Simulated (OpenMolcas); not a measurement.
# Ag³⁺ among point charges: CASSCF and CASPT2 levels and susceptibility

Aim: the splitting of the states of Ag³⁺ in the field of 2 point charges, its lowest levels with spin-orbit coupling and its magnetic susceptibility.

The numbers are computed with OpenMolcas 26.06 (state-averaged CASSCF and CASPT2, spin-orbit coupling by RASSI with atomic mean-field integrals), except any that are marked as measured or tabulated.

## 1. What is computed

```
Species                           : Ag³⁺ (silver, Z = 47, 44 electrons)
Basis                             : ANO-RCC-VTZP [7s6p4d2f1g], 68 functions
Scalar Hamiltonian                : DKH2, point nucleus
Inactive shells                   : 1s 2s 2p 3s 3p 3d 4s 4p
Active space                      : 8 electrons in 5 orbitals (4d)
Some configurations of this space : 4d⁸
Orbitals                          : optimised for each spin and parity, averaged over all roots
```

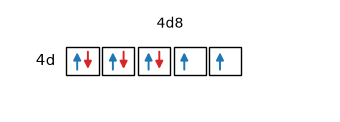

Outer shells as boxes.

The ion sits among 2 point charges of -2.5 e arranged as a linear pair (D∞h), 1.94 Å from the ion.

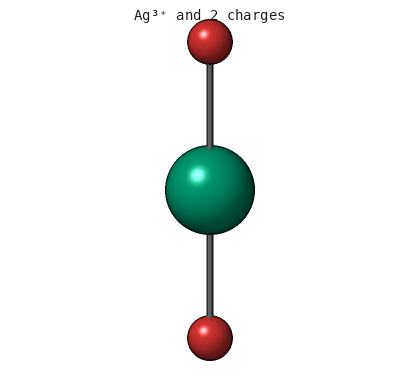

The ion and the point charges (red).

Each step is its own input file, run in one work folder so that later steps find the files of earlier ones. Labels, J, g values, rates, χT and fits are worked out afterwards by a script from the matrices that RASSI stores. The input lists half of the charges; inversion (Group=XYZ) makes the rest.

## 2. GATEWAY and SEWARD: basis and integrals

File a.inp:

```
&GATEWAY
Coord
1

Ag 0.0 0.0 0.0
Basis=ANO-RCC-VTZP
Group=XYZ
NoMove
AngMom=0.0 0.0 0.0
AMFI
XField
1 Angstrom 0
0.000000 0.000000 1.940000 -2.500000
&SEWARD
```

The log of the run:

```text
Basis set label: AG.ANO-RCC...7S6P4D2F1G.

      Electronic valence basis set:
      ------------------
      Associated Effective Charge  47.000000 au
      Associated Actual Charge     47.000000 au
      Nuclear Model: Point charge

      Shell  nPrim  nBasis  Cartesian Spherical Contaminant
         s      21       7        X
         p      18       6        X
         d      13       4                 X
         f       6       2                 X
         g       4       1                 X
                  Relativistic Douglas-Kroll-Hess integrals:
                    - DKH order of Hamiltonian: 2
                    - DKH order of Properties : 0
                  Atomic mean-field integrals
```

## 3. CASSCF: triplets of even parity, 10 roots

File a.inp:

```
&RASSCF
FileOrb=start.orb
Symmetry=1
Spin=3
nActEl=8 0 0
Inactive=9 9
Ras2=5 0
CIRoot=10 10 1
SDav=10
CIMx=300
Iter=120 100
PrWF=0.3
OrbListing=Nothing
MaxOrb=0
>>> COPY $Project.JobIph JOB001
```

start.orb holds the contracted functions of the basis, ordered by shell, or the orbitals of the step before.

The log of the run:

```text
Wave function specifications:
      -----------------------------

      Number of closed shell electrons          36
      Number of electrons in active shells       8
      Max number of holes in RAS1 space          0
      Max nr of electrons in RAS3 space          0
      Number of inactive orbitals               18
      Number of active orbitals                  5
      Number of secondary orbitals              45
      Spin quantum number                      1.0
      State symmetry                             1
Orbital specifications:
      -----------------------

      Symmetry species                           1   2
                                                ag  au
      Frozen orbitals                            0   0
      Inactive orbitals                          9   9
      Active orbitals                            5   0
      RAS1 orbitals                              0   0
      RAS2 orbitals                              5   0
      RAS3 orbitals                              0   0
      Secondary orbitals                        22  23
      Deleted orbitals                           0   0
      Number of basis functions                 36  32
      Number of CSFs                            10
      Number of root(s) required                10
      Iter CI   SX   CI       RASSCF       Energy    max ROT     max BLB   max BLB  Level Ln srch  Step   QN
          iter iter root      energy       change     param      element    value   shift minimum  type update
 Nr of preliminary CI iterations:   1
      Total energies have been shifted. Add                -5000.00 au
        1   1   10    0  -313.47572155    0.00E+00   1.52E-01*  12  20 1  6.20E-01*  0.00   0.00    SX    NO
        2   1   11    0  -313.77445567   -2.99E-01*  6.52E-02    8  14 2  1.98E-01*  0.00   0.00    SX    NO
        3   1   10    0  -313.80708838   -3.26E-02*  2.40E-02    9  15 2 -8.48E-02*  0.00   0.00    SX    NO
        4   1   10    0  -313.81429068   -7.20E-03*  1.50E-02    8  14 2  4.81E-02*  0.00   0.00    SX    NO
        5   1   10    0  -313.81633559   -2.04E-03*  4.82E-03    9  15 2 -2.74E-02*  0.00   0.65    QN   YES
        6   1    8    0  -313.81726149   -9.26E-04*  1.56E-03   12  15 1  1.65E-03*  0.00   1.04    QN   YES
        7   1    7    0  -313.81727007   -8.58E-06*  6.66E-04   12  15 1  6.59E-04*  0.00   1.43    LS   YES
        8   1    7    0  -313.81727092   -8.49E-07* -2.76E-04   12  20 1 -4.90E-04*  0.00   1.00    QN   YES
        9   1    6    0  -313.81727126   -3.44E-07* -3.40E-05   12  20 1 -6.33E-05   0.00   1.12    QN   YES
       10   1    3    0  -313.81727127   -4.23E-09  -5.55E-07   12  20 1 -1.94E-06   0.00   1.00    QN   YES
      Convergence after 10 iterations
       11   1    3    0  -313.81727127    5.46E-12  -5.55E-07   12  20 1 -3.83E-07   0.00   1.00    QN   YES
      Natural orbitals and occupation numbers for root  1
      sym 1:   2.000000   1.070782   1.070782   1.929218   1.929218
      Natural orbitals and occupation numbers for root  2
      sym 1:   2.000000   1.929218   1.070782   1.070782   1.929218
      Natural orbitals and occupation numbers for root  3
      sym 1:   1.971362   1.028638   2.000000   1.028638   1.971362
::    RASSCF root number  1 Total energy:  -5313.87366755
::    RASSCF root number  2 Total energy:  -5313.87366755
::    RASSCF root number  3 Total energy:  -5313.86583043
::    RASSCF root number  4 Total energy:  -5313.84268713
::    RASSCF root number  5 Total energy:  -5313.84268713
::    RASSCF root number  6 Total energy:  -5313.81561966
::    RASSCF root number  7 Total energy:  -5313.81561966
::    RASSCF root number  8 Total energy:  -5313.77316703
::    RASSCF root number  9 Total energy:  -5313.77316703
::    RASSCF root number 10 Total energy:  -5313.69659949
```

## 4. Reference wave functions, singlets of even parity, 15 roots

File a.inp:

```
&RASSCF
FileOrb=start.orb
Symmetry=1
Spin=1
nActEl=8 0 0
Inactive=9 9
Ras2=5 0
CIRoot=15 15 1
SDav=15
CIMx=300
Iter=120 100
PrWF=0.3
OrbListing=Nothing
MaxOrb=0
>>> COPY $Project.JobIph JOB002
```

The log of the run:

```text
Wave function specifications:
      -----------------------------

      Number of closed shell electrons          36
      Number of electrons in active shells       8
      Max number of holes in RAS1 space          0
      Max nr of electrons in RAS3 space          0
      Number of inactive orbitals               18
      Number of active orbitals                  5
      Number of secondary orbitals              45
      Spin quantum number                      0.0
      State symmetry                             1
Orbital specifications:
      -----------------------

      Symmetry species                           1   2
                                                ag  au
      Frozen orbitals                            0   0
      Inactive orbitals                          9   9
      Active orbitals                            5   0
      RAS1 orbitals                              0   0
      RAS2 orbitals                              5   0
      RAS3 orbitals                              0   0
      Secondary orbitals                        22  23
      Deleted orbitals                           0   0
      Number of basis functions                 36  32
      Number of CSFs                            15
      Number of root(s) required                15
      Iter CI   SX   CI       RASSCF       Energy    max ROT     max BLB   max BLB  Level Ln srch  Step   QN
          iter iter root      energy       change     param      element    value   shift minimum  type update
 Nr of preliminary CI iterations:   1
      Total energies have been shifted. Add                -5000.00 au
        1   1    9    0  -313.74507611    0.00E+00   2.86E-03   13  21 1 -6.98E-03*  0.00   0.00    SX    NO
        2   1    8    0  -313.74516931   -9.32E-05*  6.35E-04    7  14 2 -3.52E-03*  0.00   0.00    SX    NO
        3   1    8    0  -313.74517689   -7.58E-06*  4.57E-04    7  14 2  1.45E-03*  0.00   0.00    SX    NO
        4   1    7    0  -313.74517910   -2.21E-06*  2.33E-04    9  15 2 -9.26E-04*  0.00   0.00    SX    NO
        5   1    7    0  -313.74517981   -7.09E-07*  8.57E-05    7  14 2  5.12E-04*  0.00   0.64    QN   YES
        6   1    5    0  -313.74518015   -3.43E-07*  1.68E-05   12  15 1  1.86E-05   0.00   1.00    QN   YES
        7   1    5    0  -313.74518015   -7.82E-10   1.08E-05   12  15 1  7.19E-06   0.00   1.58    QN   YES
      Convergence after  7 iterations
        8   1    5    0  -313.74518015   -1.42E-10   1.08E-05    8  13 2  8.46E-08   0.00   1.58    QN   YES
      Natural orbitals and occupation numbers for root  1
      sym 1:   1.976637   1.976637   0.135609   1.955559   1.955559
      Natural orbitals and occupation numbers for root  2
      sym 1:   1.022345   1.977655   1.022345   1.977655   2.000000
      Natural orbitals and occupation numbers for root  3
      sym 1:   1.977655   1.022345   1.022345   1.977655   2.000000
::    RASSCF root number  1 Total energy:  -5313.83756559
::    RASSCF root number  2 Total energy:  -5313.81669590
::    RASSCF root number  3 Total energy:  -5313.81669590
::    RASSCF root number  4 Total energy:  -5313.79854262
::    RASSCF root number  5 Total energy:  -5313.79854262
::    RASSCF root number  6 Total energy:  -5313.75818582
::    RASSCF root number  7 Total energy:  -5313.75678639
::    RASSCF root number  8 Total energy:  -5313.75678639
::    RASSCF root number  9 Total energy:  -5313.74599463
::    RASSCF root number 10 Total energy:  -5313.74599463
::    RASSCF root number 11 Total energy:  -5313.72099434
::    RASSCF root number 12 Total energy:  -5313.72099434
::    RASSCF root number 13 Total energy:  -5313.66408303
::    RASSCF root number 14 Total energy:  -5313.66408303
::    RASSCF root number 15 Total energy:  -5313.57575707
```

## 5. State interaction with spin-orbit coupling

File a.inp:

```
&RASSI
NrOfJobIphs=2 10 15
1 2 3 4 5 6 7 8 9 10
1 2 3 4 5 6 7 8 9 10 11 12 13 14 15
IphNames
JOB001
JOB002
EJob
SpinOrbit
DIPRint=1.0
SOCoupling=1000.0
Subsets=2
Property=9
'ANGMOM' 1 'ANGMOM' 2 'ANGMOM' 3 'MLTPL  1' 1 'MLTPL  1' 2 'MLTPL  1' 3
'AMFI' 1 'AMFI' 2 'AMFI' 3
SOProperty=3
'ANGMOM' 1 'ANGMOM' 2 'ANGMOM' 3
```

The log of the run:

```text
SPIN-FREE ENERGIES:
  (Shifted by EMIN (a.u.) =      -5313.8736675475)

 SF State       Relative EMIN(au)   Rel lowest level(eV)    D:o, cm**(-1)      L_eff

     1             0.0000000000        0.0000000000              0.0000         2.6
     2             0.0000000000        0.0000000000              0.0000         2.6
     3             0.0078371194        0.2132588823           1720.0489         2.9
     4             0.0309804127        0.8430199751           6799.4146         3.0
     5             0.0309804127        0.8430199751           6799.4146         3.0
    11             0.0361019619        0.9823844306           7923.4648         3.2
    12             0.0569716447        1.5502774286          12503.8307         3.4
    13             0.0569716447        1.5502774286          12503.8307         3.4
     6             0.0580478912        1.5795635872          12740.0395         3.0
     7             0.0580478912        1.5795635872          12740.0395         3.0
    14             0.0751249238        2.0442533185          16488.0150         2.5
    15             0.0751249238        2.0442533185          16488.0150         2.5
     8             0.1005005168        2.7347583807          22057.3139         1.6
     9             0.1005005168        2.7347583807          22057.3139         1.6
    16             0.1154817293        3.1424179395          25345.3100         2.9
    17             0.1168811618        3.1804984391          25652.4499         3.6
    18             0.1168811618        3.1804984391          25652.4499         3.6
    19             0.1276729216        3.4741571815          28020.9674         2.8
    20             0.1276729216        3.4741571815          28020.9674         2.8
    21             0.1526732047        4.1544495436          33507.8953         4.0
    22             0.1526732047        4.1544495436          33507.8953         4.0
    10             0.1770680528        4.8182671775          38861.9456         1.3
    23             0.2095845187        5.7030852889          45998.4850         4.0
    24             0.2095845187        5.7030852889          45998.4850         4.0
    25             0.2979104728        8.1065569433          65383.7912         0.5
     Dipole printing threshold changed to   1.00000000E+00
Eigenvalues of complex Hamiltonian:
   -----------------------------------
  (Shifted by EMIN (a.u.) =      -5313.8736675475)

 SO State       Relative EMIN(au)   Rel lowest level(eV)    D:o, cm**(-1)     J-value

     1            -0.0101188828        0.0000000000              0.0000         3.6
     2            -0.0085992507        0.0413512973            333.5207         3.5
     3            -0.0085992507        0.0413512973            333.5207         3.5
     4            -0.0075008053        0.0712415189            574.6016         2.9
     5            -0.0075008053        0.0712415189            574.6016         2.9
     6             0.0043462833        0.3936172220           3174.7370         2.6
     7             0.0128141655        0.6240400352           5033.2223         2.4
     8             0.0128141655        0.6240400352           5033.2223         2.4
     9             0.0152129395        0.6893139999           5559.6924         2.1
    10             0.0205169150        0.8336425266           6723.7804         2.7
    11             0.0205169150        0.8336425266           6723.7804         2.7
    12             0.0302504753        1.0985061968           8860.0500         2.6
    13             0.0302504753        1.0985061968           8860.0500         2.6
    14             0.0380868038        1.3117435579          10579.9253         2.3
    15             0.0380868038        1.3117435579          10579.9253         2.3
    16             0.0410855959        1.3933448478          11238.0841         3.1
    17             0.0448000898        1.4944213753          12053.3213         1.5
    18             0.0448000898        1.4944213753          12053.3213         1.5
    19             0.0595446547        1.8956414257          15289.3792         1.5
    20             0.0595446547        1.8956414257          15289.3792         1.5
    21             0.0599989027        1.9080021440          15389.0751         3.2
    22             0.0599989027        1.9080021440          15389.0751         3.2
    23             0.0617965485        1.9569185775          15783.6128         1.5
    24             0.0617965485        1.9569185775          15783.6128         1.5
    25             0.0841614206        2.5654977506          20692.1348         1.6
    26             0.0841614206        2.5654977507          20692.1348         1.6
    27             0.0965645223        2.9030033421          23414.3010         2.1
    28             0.0965645223        2.9030033421          23414.3010         2.1
    29             0.0970569203        2.9164021745          23522.3699         2.0
    30             0.0970569203        2.9164021745          23522.3699         2.0
    31             0.1003888158        3.0070676696          24253.6364         2.0
    32             0.1045467041        3.1202095751          25166.1874         1.6
    33             0.1195372468        3.5281230225          28456.2313         2.6
    34             0.1201761890        3.5455095251          28596.4629         2.9
    35             0.1201761890        3.5455095251          28596.4629         2.9
    36             0.1323961075        3.8780304468          31278.4250         2.4
    37             0.1323961075        3.8780304468          31278.4250         2.4
    38             0.1532474683        4.4454248789          35854.7697         2.8
    39             0.1532474683        4.4454248789          35854.7697         2.8
    40             0.1763590988        5.0743243831          40927.1863         1.6
    41             0.1781618874        5.1233807606          41322.8526         1.5
Weights of the five most important spin-orbit-free states for each spin-orbit state.

 SO State  Total energy (au)           Spin-free states, spin, and weights
 -------------------------------------------------------------------------------------------------------
    1        -0.010119       3 1.0  0.3530    1 1.0  0.2969    2 1.0  0.2969   11 0.0  0.0525    9 1.0  0.0003
    2        -0.008599       2 1.0  0.6533    3 1.0  0.2916    5 1.0  0.0135    4 1.0  0.0135    1 1.0  0.0122
    3        -0.008599       1 1.0  0.6533    3 1.0  0.2916    5 1.0  0.0135    4 1.0  0.0135    2 1.0  0.0122
    4        -0.007501       2 1.0  0.4690    1 1.0  0.4690    5 1.0  0.0441   15 0.0  0.0131    4 1.0  0.0025
    5        -0.007501       1 1.0  0.4690    2 1.0  0.4690    4 1.0  0.0441   14 0.0  0.0131    5 1.0  0.0025
    6         0.004346       1 1.0  0.5000    2 1.0  0.5000    8 1.0  0.0000    9 1.0  0.0000    3 1.0  0.0000
    7         0.012814       3 1.0  0.6845    2 1.0  0.1522    1 1.0  0.1347    4 1.0  0.0086    5 1.0  0.0086
    8         0.012814       3 1.0  0.6845    1 1.0  0.1522    2 1.0  0.1347    4 1.0  0.0086    5 1.0  0.0086
    9         0.015213       3 1.0  0.6201    1 1.0  0.1334    2 1.0  0.1334   11 0.0  0.0949   16 0.0  0.0137
   10         0.020517       5 1.0  0.4772    4 1.0  0.4772    7 1.0  0.0394   22 0.0  0.0036    6 1.0  0.0023
   11         0.020517       5 1.0  0.4772    4 1.0  0.4772    6 1.0  0.0394   21 0.0  0.0036    7 1.0  0.0023
   12         0.030250       5 1.0  0.9116    2 1.0  0.0218    1 1.0  0.0218    7 1.0  0.0106    6 1.0  0.0106
```

These steps: 7.2 s of run time, 1 thread, shared host.

Spin-free states, with their symmetry labels:

```
 state  degeneracy  E (cm-1)  free-ion L (%)
   3Pi           2         0          F (77)
3Sigma           1      1720          F (91)
3Delta           2      6799         F (100)
1Sigma           1      7923          G (57)
   1Pi           2     12504          G (68)
  3Phi           2     12740         F (100)
1Delta           2     16488          D (79)
   3Pi           2     22057          P (77)
1Sigma           1     25345          D (49)
1Delta           2     25652          G (79)
   1Pi           2     28021          D (68)
  1Phi           2     33508         G (100)
3Sigma           1     38862          P (91)
1Gamma           2     45998         G (100)
1Sigma           1     65384          S (88)
```

With spin-orbit coupling:

| E (cm-1) | Degeneracy | 2S+1 | g |
| --- | --- | --- | --- |
| 0.0 | 1 | 3 |  |
| 333.5 | 2 | 3 | 0.00 0.00 2.53 |
| 574.6 | 2 | 3 | 0.00 0.00 5.88 |
| 3175 | 1 | 3 |  |
| 5033 | 2 | 3 | 0.00 0.00 3.34 |
| 5560 | 1 | 3 |  |
| 6724 | 2 | 3 | 0.00 0.00 7.91 |
| 8860 | 2 | 3 | 0.00 0.00 4.06 |
| 10580 | 2 | 3 | 0.00 0.00 0.30 |
| 11238 | 1 | 1 |  |
| 12053 | 2 | 3 | 0.00 0.00 10.00 |
| 15289 | 2 | 3 | 0.00 0.00 6.09 |
| 15389 | 2 | 1 | 0.00 0.00 1.85 |
| 15784 | 2 | 3 | 0.00 0.00 2.94 |
| 20692 | 2 | 3 | 0.00 0.00 3.40 |
| 23414 | 2 | 3 | 0.00 0.00 2.01 |
| 23522 | 2 | 3 | 0.00 0.00 5.57 |
| 24254 | 1 | 3 |  |
| 25166 | 1 | 3 |  |
| 28456 | 1 | 1 |  |
| 28596 | 2 | 1 | 0.00 0.00 4.15 |
| 31278 | 2 | 1 | 0.00 0.00 2.01 |
| 35855 | 2 | 1 | 0.00 0.00 6.01 |
| 40927 | 1 | 3 |  |

Principal g values are given for doublets only; a zero marks a field direction without first-order Zeeman splitting.

Powder χT (cm³ K/mol): 0.03 at 2 K, 0.06 at 5 K, 0.13 at 10 K, 0.26 at 20 K, 0.64 at 50 K, 1.27 at 100 K, 1.79 at 150 K, 2.16 at 200 K, 2.40 at 250 K, 2.56 at 300 K.

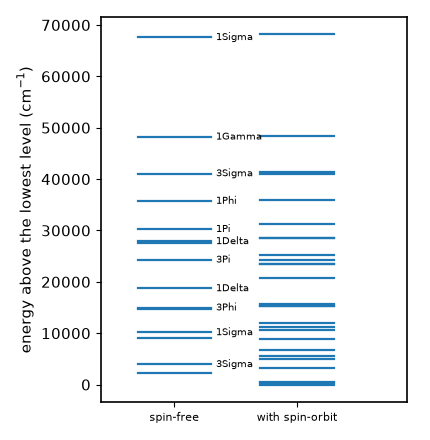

The states in the field without (left) and with (right) spin-orbit coupling.

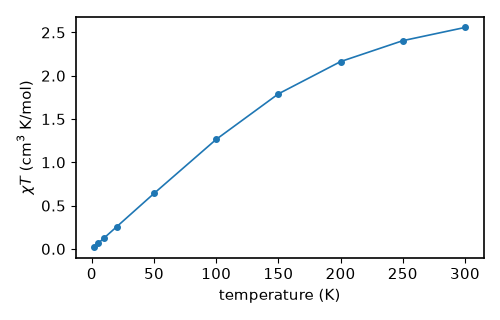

χT against temperature.

Orbitals of the lowest block (energies include the constant potential of the surroundings):

```
shell     space  energy (hartree)  mean occupation  ⟨r²⟩ (bohr²)
   1s  inactive         -942.1380            2.000       0.00127
   2s  inactive         -142.0289            2.000        0.0213
   2p  inactive         -127.2545            6.000        0.0169
   3s  inactive          -27.5081            2.000         0.154
   3p  inactive          -22.5161            6.000         0.155
   3d  inactive          -14.6220           10.000         0.141
   4s  inactive           -4.3583            2.000         0.941
   4p  inactive           -2.8026            6.000          1.12
   4d      RAS2                              8.000          1.88
```

(Continued in part 2 of 2.)

Of two timed runs behind this, the shorter took 4.9 s of wall time and the longer 7.2 s, on one thread (processor not recorded).
